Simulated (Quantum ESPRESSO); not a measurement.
# Monolayer T-MoS2: surface electronic structure, part 3 of 4

Wanted: the bands by layer, the work function or ionisation potential, and valence spectra of monolayer T-MoS2.

Quantum ESPRESSO 7.5; DFT, PBE, plane waves, ultrasoft GBRV pseudopotentials, scalar-relativistic.

So far. Step 2 (The crystal that the slab is cut from): The run ends at a pressure of 7.66 GPa, with forces up to 0.98 eV/Å.

### 4. Self-consistent run

The self-consistent run comes first.

Input file scf.in:

```
&control
  calculation = 'scf'
  prefix = 'pes'
  outdir = './tmp'
  pseudo_dir = './pp'
  tprnfor = .true.
/
&system
  ibrav = 0
  nat = 3
  ntyp = 2
  ecutwfc = 40.0
  ecutrho = 200.0
  occupations = 'smearing'
  nbnd = 21
  smearing = 'fd'
  degauss = 0.00147
/
&electrons
  conv_thr = 3e-09
  mixing_beta = 0.3
  electron_maxstep = 120
  mixing_mode = 'local-TF'
/
ATOMIC_SPECIES
S 32.0600 s_pbe_v1.4.uspp.F.UPF
Mo 95.9500 mo_pbe_v1.uspp.F.UPF
CELL_PARAMETERS angstrom
 3.171000230 0.000000000 0.000000000
 -1.585500110 2.746165470 0.000000000
 0.000000000 0.000000000 18.057498620
ATOMIC_POSITIONS crystal
S 0.333333330 0.666666670 0.587910430
Mo 0.666666670 0.333333330 0.500000000
S 0.000000000 0.000000000 0.412089570
K_POINTS automatic
12 12 1 0 0 0
```

The run is started by

```
$ OMP_NUM_THREADS=1 mpirun -n 8 pw.x -nk 8 -in scf.in > scf.out
```

Log:

```text
[banner, memory and clock lines left out]
Program PWSCF v.7.5 starts

          URL

     Message from routine setup:
     using ibrav=0 with symmetry is DISCOURAGED, use correct ibrav instead

     G-vector sticks info

     bravais-lattice index     =            0
     lattice parameter (alat)  =       5.9923  a.u.
     unit-cell volume          =    1061.1509 (a.u.)^3
     number of atoms/cell      =            3
     number of atomic types    =            2
     number of electrons       =        26.00
     number of Kohn-Sham states=           21
     kinetic-energy cutoff     =      40.0000  Ry
     charge density cutoff     =     200.0000  Ry
     scf convergence threshold =      3.0E-09
     mixing beta               =       0.3000
     number of iterations used =            8  local-TF  mixing
     Exchange-correlation= SLA  PW   PBE  PBE
                           (   1   4   3   4   0   0   0)

     celldm(1)=   5.992322  celldm(2)=   0.000000  celldm(3)=   0.000000
     celldm(4)=   0.000000  celldm(5)=   0.000000  celldm(6)=   0.000000

     crystal axes: (cart. coord. in units of alat)
               a(1) = (   1.000000   0.000000   0.000000 )
               a(2) = (  -0.500000   0.866025   0.000000 )
               a(3) = (   0.000000   0.000000   5.694575 )

     reciprocal axes: (cart. coord. in units 2 pi/alat)
               b(1) = (  1.000000  0.577351 -0.000000 )
               b(2) = (  0.000000  1.154701  0.000000 )
               b(3) = (  0.000000 -0.000000  0.175606 )

     PseudoPot. # 1 for S  read from file:
     ./pp/s_pbe_v1.4.uspp.F.UPF
     Pseudo is Ultrasoft + core correction, Zval =  6.0
     Generated by new atomic code, or converted to UPF format
     Using radial grid of  907 points,  6 beta functions with:
                l(1) =   0
                l(2) =   0
                l(3) =   1
                l(4) =   1
                l(5) =   2
                l(6) =   2
     Q(r) pseudized with  8 coefficients,  rinner =    1.300   1.300   1.300
                                                       1.300   1.300

     PseudoPot. # 2 for Mo read from file:
     ./pp/mo_pbe_v1.uspp.F.UPF
     Pseudo is Ultrasoft + core correction, Zval = 14.0
     Generated by new atomic code, or converted to UPF format
     Using radial grid of  889 points,  6 beta functions with:
                l(1) =   0
                l(2) =   0
                l(3) =   1
                l(4) =   1
                l(5) =   2
                l(6) =   2
     Q(r) pseudized with  6 coefficients,  rinner =    1.000   1.000   1.000
                                                       1.000   1.000

     atomic species   valence    mass     pseudopotential
     S                 6.00    32.06000     S ( 1.00)
     Mo               14.00    95.95000     Mo( 1.00)

     12 Sym. Ops., with inversion, found ( 6 have fractional translation)

   Cartesian axes

     site n.     atom                  positions (alat units)
         1        S      tau(   1) = (  -0.0000000   0.5773500   3.3479000  )
         2        Mo     tau(   2) = (   0.5000000   0.2886750   2.8472875  )
         3        S      tau(   3) = (   0.0000000   0.0000000   2.3466750  )

     number of k points=    19  Fermi-Dirac smearing, width (Ry)=  0.0015
                       cart. coord. in units 2pi/alat
        k(    1) = (   0.0000000   0.0000000   0.0000000), wk =   0.0138889
        k(    2) = (   0.0000000   0.0962251   0.0000000), wk =   0.0833333
        k(    3) = (   0.0000000   0.1924502   0.0000000), wk =   0.0833333
        k(    4) = (   0.0000000   0.2886753   0.0000000), wk =   0.0833333
        k(    5) = (   0.0000000   0.3849004   0.0000000), wk =   0.0833333
        k(    6) = (   0.0000000   0.4811254   0.0000000), wk =   0.0833333
        k(    7) = (   0.0000000  -0.5773505   0.0000000), wk =   0.0416667
        k(    8) = (   0.0833333   0.1443376   0.0000000), wk =   0.0833333
        k(    9) = (   0.0833333   0.2405627   0.0000000), wk =   0.1666667
        k(   10) = (   0.0833333   0.3367878   0.0000000), wk =   0.1666667
        k(   11) = (   0.0833333   0.4330129   0.0000000), wk =   0.1666667
        k(   12) = (   0.0833333   0.5292380   0.0000000), wk =   0.1666667
        k(   13) = (   0.1666667   0.2886753   0.0000000), wk =   0.0833333
        k(   14) = (   0.1666667   0.3849004   0.0000000), wk =   0.1666667
        k(   15) = (   0.1666667   0.4811254   0.0000000), wk =   0.1666667
        k(   16) = (   0.1666667   0.5773505   0.0000000), wk =   0.0833333
        k(   17) = (   0.2500000   0.4330129   0.0000000), wk =   0.0833333
        k(   18) = (   0.2500000   0.5292380   0.0000000), wk =   0.1666667
        k(   19) = (   0.3333333   0.5773505   0.0000000), wk =   0.0277778

     Dense  grid:    50859 G-vectors     FFT dimensions: (  27,  27, 160)

     Smooth grid:    36101 G-vectors     FFT dimensions: (  27,  27, 144)

     Initial potential from superposition of free atoms

     starting charge      25.9989, renormalised to      26.0000

     negative rho (up, down):  2.397E-03 0.000E+00
     Starting wfcs are   21 randomized atomic wfcs

     per-process dynamical memory:    51.3 Mb

     Self-consistent Calculation

     iteration #  1     ecut=    40.00 Ry     beta= 0.30
     Davidson diagonalization with overlap
     ethr =  1.00E-02,  avg # of iterations =  7.3

     Threshold (ethr) on eigenvalues was too large:
     Diagonalizing with lowered threshold

     Davidson diagonalization with overlap
     ethr =  3.38E-04,  avg # of iterations =  3.8

     negative rho (up, down):  1.383E-03 0.000E+00

     total energy              =    -187.68870690 Ry
     estimated scf accuracy    <       0.10056803 Ry

     iteration #  2     ecut=    40.00 Ry     beta= 0.30
     Davidson diagonalization with overlap
     ethr =  3.87E-04,  avg # of iterations =  1.0

     negative rho (up, down):  1.411E-04 0.000E+00

     total energy              =    -187.65855253 Ry
     estimated scf accuracy    <       0.07285210 Ry

     iteration #  3     ecut=    40.00 Ry     beta= 0.30
     Davidson diagonalization with overlap
     ethr =  2.80E-04,  avg # of iterations =  3.7

     negative rho (up, down):  1.380E-04 0.000E+00

     total energy              =    -187.66992163 Ry
     estimated scf accuracy    <       0.01062232 Ry

     iteration #  4     ecut=    40.00 Ry     beta= 0.30
     Davidson diagonalization with overlap
     ethr =  4.09E-05,  avg # of iterations =  4.5

     negative rho (up, down):  6.417E-05 0.000E+00

     total energy              =    -187.67000212 Ry
     estimated scf accuracy    <       0.00680840 Ry

     iteration #  5     ecut=    40.00 Ry     beta= 0.30
     Davidson diagonalization with overlap
     ethr =  2.62E-05,  avg # of iterations =  4.4

     negative rho (up, down):  3.964E-05 0.000E+00

     total energy              =    -187.66947832 Ry
     estimated scf accuracy    <       0.00241784 Ry

     iteration #  6     ecut=    40.00 Ry     beta= 0.30
     Davidson diagonalization with overlap
     ethr =  9.30E-06,  avg # of iterations =  6.5

     negative rho (up, down):  4.512E-05 0.000E+00

     total energy              =    -187.66941785 Ry
     estimated scf accuracy    <       0.00115585 Ry

     iteration #  7     ecut=    40.00 Ry     beta= 0.30
     Davidson diagonalization with overlap
     ethr =  4.45E-06,  avg # of iterations =  3.2

     negative rho (up, down):  2.213E-03 0.000E+00

     total energy              =    -187.66928085 Ry
     estimated scf accuracy    <       0.00073257 Ry

     iteration #  8     ecut=    40.00 Ry     beta= 0.30
     Davidson diagonalization with overlap
     ethr =  2.82E-06,  avg # of iterations =  8.0

     negative rho (up, down):  2.214E-03 0.000E+00

     total energy              =    -187.66936184 Ry
     estimated scf accuracy    <       0.00018517 Ry

     iteration #  9     ecut=    40.00 Ry     beta= 0.30
     Davidson diagonalization with overlap
     ethr =  7.12E-07,  avg # of iterations =  1.7

     negative rho (up, down):  3.075E-03 0.000E+00

     total energy              =    -187.66946923 Ry
     estimated scf accuracy    <       0.00009134 Ry

     iteration # 10     ecut=    40.00 Ry     beta= 0.30
     Davidson diagonalization with overlap
     ethr =  3.51E-07,  avg # of iterations =  5.6

     negative rho (up, down):  2.452E-03 0.000E+00

     total energy              =    -187.66947956 Ry
     estimated scf accuracy    <       0.00000832 Ry

     iteration # 11     ecut=    40.00 Ry     beta= 0.30
     Davidson diagonalization with overlap
     ethr =  3.20E-08,  avg # of iterations =  3.2

     negative rho (up, down):  2.490E-03 0.000E+00

     total energy              =    -187.66948039 Ry
     estimated scf accuracy    <       0.00000179 Ry

     iteration # 12     ecut=    40.00 Ry     beta= 0.30
     Davidson diagonalization with overlap
     ethr =  6.89E-09,  avg # of iterations =  1.9

     negative rho (up, down):  2.467E-03 0.000E+00

     total energy              =    -187.66948069 Ry
     estimated scf accuracy    <       0.00000019 Ry

     iteration # 13     ecut=    40.00 Ry     beta= 0.30
     Davidson diagonalization with overlap
     ethr =  7.12E-10,  avg # of iterations =  4.0

     negative rho (up, down):  2.462E-03 0.000E+00

     total energy              =    -187.66948075 Ry
     estimated scf accuracy    <       0.00000002 Ry

     iteration # 14     ecut=    40.00 Ry     beta= 0.30
     Davidson diagonalization with overlap
     ethr =  8.08E-11,  avg # of iterations =  2.5

     negative rho (up, down):  2.463E-03 0.000E+00

     End of self-consistent calculation

          k = 0.0000 0.0000 0.0000 (  4449 PWs)   bands (ev):

   -61.3612 -35.4027 -35.3240 -35.3239 -14.4203 -13.2794  -5.9434  -3.3699
    -3.3699  -2.5506  -0.5101  -0.4415  -0.4415   0.2742   0.2742   3.6729
     3.6729   4.5956   4.9199   5.6308   6.5662

          k = 0.0000 0.0962 0.0000 (  4469 PWs)   bands (ev):

   -61.3586 -35.3976 -35.3500 -35.3299 -14.3107 -13.2431  -5.8019  -3.8180
    -3.3079  -2.2000  -1.1090  -0.8326  -0.5180   0.4988   0.6451   3.3135
     3.6158   4.7416   5.0761   5.7969   6.8906

          k = 0.0000 0.1925 0.0000 (  4517 PWs)   bands (ev):

   -61.3515 -35.4208 -35.3835 -35.3461 -13.9984 -13.1398  -5.4147  -4.4198
    -3.1860  -2.4987  -1.7534  -1.2989  -0.6476   0.7510   1.0631   2.8400
     3.5518   5.1577   5.5217   6.2246   7.4818

          k = 0.0000 0.2887 0.0000 (  4520 PWs)   bands (ev):

   -61.3418 -35.5161 -35.3682 -35.3643 -13.5411 -12.9779  -5.1284  -4.5769
    -3.8389  -3.1780  -1.8758  -1.4641  -1.0134   1.0210   1.2701   3.0069
     3.6086   5.8243   6.2096   6.8515   7.8133

          k = 0.0000 0.3849 0.0000 (  4510 PWs)   bands (ev):

   -61.3320 -35.6100 -35.3902 -35.3450 -13.1043 -12.7078  -5.3975  -4.9449
    -4.0773  -3.3356  -2.3589  -1.3572  -1.3383   1.3827   1.4606   3.6905
     3.7308   6.6766   6.7586   6.9077   7.5469

          k = 0.0000 0.4811 0.0000 (  4530 PWs)   bands (ev):

   -61.3248 -35.6779 -35.4062 -35.3309 -12.9036 -12.2996  -6.1501  -5.0262
    -4.0588  -3.5003  -2.5337  -1.5608  -1.1759   1.5142   1.9961   3.8224
     4.3986   5.9147   6.6162   7.6844   7.9973

          k = 0.0000-0.5774 0.0000 (  4544 PWs)   bands (ev):

   -61.3222 -35.7026 -35.4121 -35.3257 -12.8508 -12.0984  -6.4998  -4.7897
    -4.4193  -3.5645  -2.3803  -1.6681  -1.1156   1.5874   2.2825   3.8534
     4.7382   5.4287   6.6223   7.4711   8.8263

          k = 0.0833 0.1443 0.0000 (  4514 PWs)   bands (ev):

   -61.3538 -35.3970 -35.3881 -35.3423 -14.0994 -13.1736  -5.5319  -4.2743
    -3.2416  -2.0546  -1.8387  -1.3018  -0.4916   0.8011   0.8107   3.0624
     3.4143   5.0212   5.3779   6.0891   7.3136

          k = 0.0833 0.2406 0.0000 (  4513 PWs)   bands (ev):

[...]
3.3746   5.5605   5.9509   6.6096   7.9352

          k = 0.0833 0.3368 0.0000 (  4524 PWs)   bands (ev):

[...]
3.7859   6.3413   6.7183   7.3170   7.5300

          k = 0.0833 0.4330 0.0000 (  4533 PWs)   bands (ev):

[...]
4.2910   6.6611   6.9540   7.4075   8.0566

          k = 0.0833 0.5292 0.0000 (  4547 PWs)   bands (ev):

[...]
4.6358   5.9669   6.8246   8.0502   8.4999

          k = 0.1667 0.2887 0.0000 (  4516 PWs)   bands (ev):

[...]
3.7635   6.2149   6.6199   7.2133   8.1785

          k = 0.1667 0.3849 0.0000 (  4528 PWs)   bands (ev):

[...]
4.2902   7.0600   7.3390   7.5948   7.9694

          k = 0.1667 0.4811 0.0000 (  4562 PWs)   bands (ev):

[...]
4.5461   7.0342   7.2224   8.1461   8.7144

          k = 0.1667 0.5774 0.0000 (  4574 PWs)   bands (ev):

   -61.3199 -35.6706 -35.4727 -35.3213 -12.6485 -12.1338  -6.1041  -4.9743
    -4.1563  -3.6819  -3.1786  -2.5093  -0.2096   1.4746   1.9869   3.0950
     4.5446   6.6768   7.2076   8.9530   9.1116

          k = 0.2500 0.4330 0.0000 (  4558 PWs)   bands (ev):

   -61.3222 -35.6311 -35.4862 -35.3258 -12.5728 -12.4441  -5.4921  -5.0762
    -3.8953  -3.7778  -3.5321  -2.5955   0.4383   0.5555   2.1426   2.6687
     4.5231   7.4182   7.7660   7.9071   8.5690

          k = 0.2500 0.5292 0.0000 (  4578 PWs)   bands (ev):

   -61.3186 -35.6343 -35.5254 -35.3188 -12.4656 -12.2225  -5.6391  -5.1118
    -4.2757  -3.7717  -3.4664  -2.8814   0.3900   1.0661   1.7984   3.0655
     4.3089   7.2163   7.7572   8.5912   9.5953

          k = 0.3333 0.5774 0.0000 (  4590 PWs)   bands (ev):

   -61.3173 -35.5878 -35.5878 -35.3163 -12.2867 -12.2867  -5.1771  -5.1771
    -4.9686  -3.4388  -3.4388  -3.3003   0.9351   0.9351   1.3271   3.6921
     3.6921   7.0929   8.7088   8.7088   9.1297

     the Fermi energy is     0.4648 ev

!    total energy              =    -187.66948074 Ry
     estimated scf accuracy    <          2.4E-09 Ry
     smearing contrib. (-TS)   =      -0.00018774 Ry
     internal energy E=F+TS    =    -187.66929300 Ry

     The total energy is F=E-TS. E is the sum of the following terms:
     one-electron contribution =    -957.68111215 Ry
     hartree contribution      =     479.76869123 Ry
     xc contribution           =     -36.25105378 Ry
     ewald contribution        =     326.49418169 Ry

     convergence has been achieved in  14 iterations

     negative rho (up, down):  2.463E-03 0.000E+00

     Forces acting on atoms (cartesian axes, Ry/au):

     atom    1 type  1   force =    -0.00000000    0.00000000    0.00434622
     atom    2 type  2   force =     0.00000000    0.00000000    0.00000000
     atom    3 type  1   force =     0.00000000   -0.00000000   -0.00434622

     Total force =     0.006146     Total SCF correction =     0.000098

     XML data file, charge density, pseudopotentials, collected wavefunctions

                                        0.00s GPU  (     228 calls)
```

Elapsed: 12 s, on 8 MPI ranks of Arm Neoverse V2, shared host; 96 s of CPU time.

This step gave:

* free energy: -2553.3734 eV

### 5. Planar potential and vacuum level

pp.x writes the bare plus Hartree potential and average.x takes its planar mean, whose flat part in the vacuum is the vacuum level.

Input file pp.in:

```
&inputpp
  prefix = 'pes'
  outdir = './tmp'
  filplot = 'v.dat'
  plot_num = 11
/
```

Input file average.in:

```
1
v.dat
1.0
400
3
3.779
```

The run is started by

```
$ OMP_NUM_THREADS=1 pp.x -in pp.in > pp.out
$ OMP_NUM_THREADS=1 average.x < average.in > average.out
```

Log:

```text
[banner, memory and clock lines left out]
Program POST-PROC v.7.5 starts

          URL

     ./tmp/pes.save/

     IMPORTANT: XC functional enforced from input :
     Exchange-correlation= PBE
                           (   1   4   3   4   0   0   0)
     Any further DFT definition will be discarded
     Please, verify this is what you really want

     G-vector sticks info

     negative rho (up, down):  2.463E-03 0.000E+00

     Calling punch_plot, plot_num =  11
     Writing data to file  v.dat
     Message from routine chdens:
     namelist plot not found or invalid, exiting
```

Run time: 1.7 s. Hardware: 1 MPI rank.

Numbers from this step:

| Property | Result |
| --- | --- |
| work function, upper face | 5.092 eV |
| work function, lower face | 5.092 eV |

From the Fermi level. Planar mean, electrostatic potential against z:

```csv
z (Å),"planar mean, electrostatic potential (eV)"
0,5.09
1,5.09
2,5.09
3,5.09
4,5.09
5,5.07
6,4.55
7,-6.57
8,-7.10
9,-28.3
10,-6.49
11,-8.08
12,4.44
13,5.06
14,5.09
15,5.09
16,5.09
17,5.09
18,5.09
```

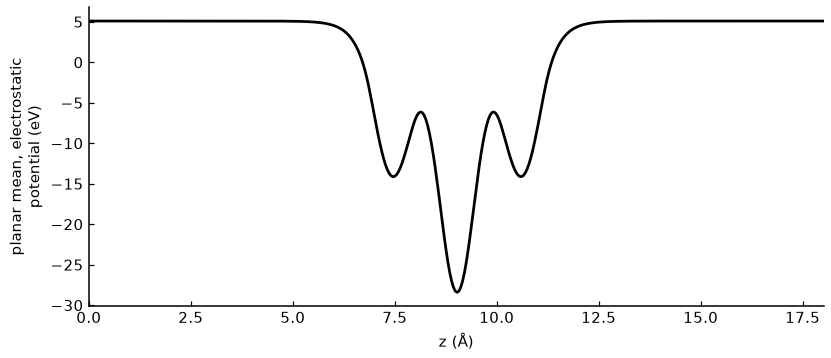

Planar mean, electrostatic potential, plotted against z.

(Part 3 of 4 ends here.)

[Logs are printed without paths, hosts, clocks, repeated set-up lines and the standing remarks that a program may print on its own settings, such as how far it seeks lower states.]

[Hosts, paths, dates, database ids (printed as entryN), source tags and the programs' standing remarks are cut or masked in the printed files.]

[Maps of the electrostatic potential energy from the unnamed code leave out the sawtooth potential of an applied field or a dipole correction, so their vacuum need not be flat; work functions include it.]
